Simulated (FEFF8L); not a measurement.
# Y₂Ti₂S₂O₅: extended fine structure at the Y K edge at several temperatures

Y₂Ti₂S₂O₅ (space group I4/mmm, No. 139), with a = 3.796 Å and c = 23.091 Å. The EXAFS of the Y atoms was computed with FEFF from the structure: scattering paths within 5.5 Å, amplitude factor 0.9. Left: the oscillations, weighted by k². Right: the size of their Fourier transform over k from 3 to 14.5 1/Å. The nearest neighbours are four O at 2.46 Å, four S at 2.83 Å, one S at 2.96 Å and four Ti at 3.37 Å.

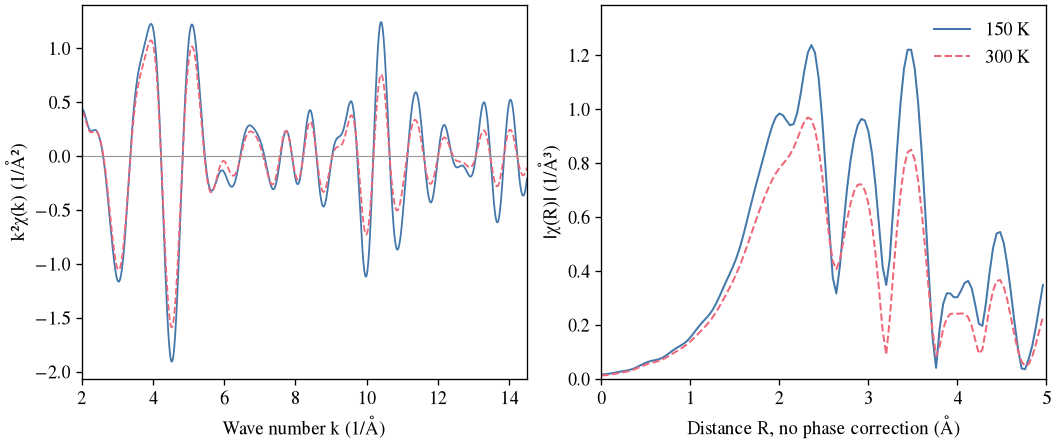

From 150 to 300 K the oscillations between 8 and 12 1/Å shrink to 63 % of their size, and the transform's peak at 2.36 Å, the highest at 150 K, to 78 %. The thermal motion of the atoms smears the distances, which damps the signal more the larger k is. Its size comes from a correlated Debye model with an assumed Debye temperature of 410 K, not from measured or computed vibrations. As all pairs share one Debye temperature, stiff bonds come out too soft and soft ones too stiff. One structure serves for all temperatures, so expansion and phase changes aren't included. The cell comes from a calculation, not from diffraction.

Measured cost of the runs behind these results (FEFF8L, Y2Ti2S2O5, core hole full), all on 1 thread of Arm Neoverse N1, shared host:

| run | wall time |
| --- | --- |
| EXAFS paths | 34 s |
| EXAFS from stored paths | 0.1 s |

Each time is that of one step. Some steps read the files of earlier runs, which need not all be listed here.
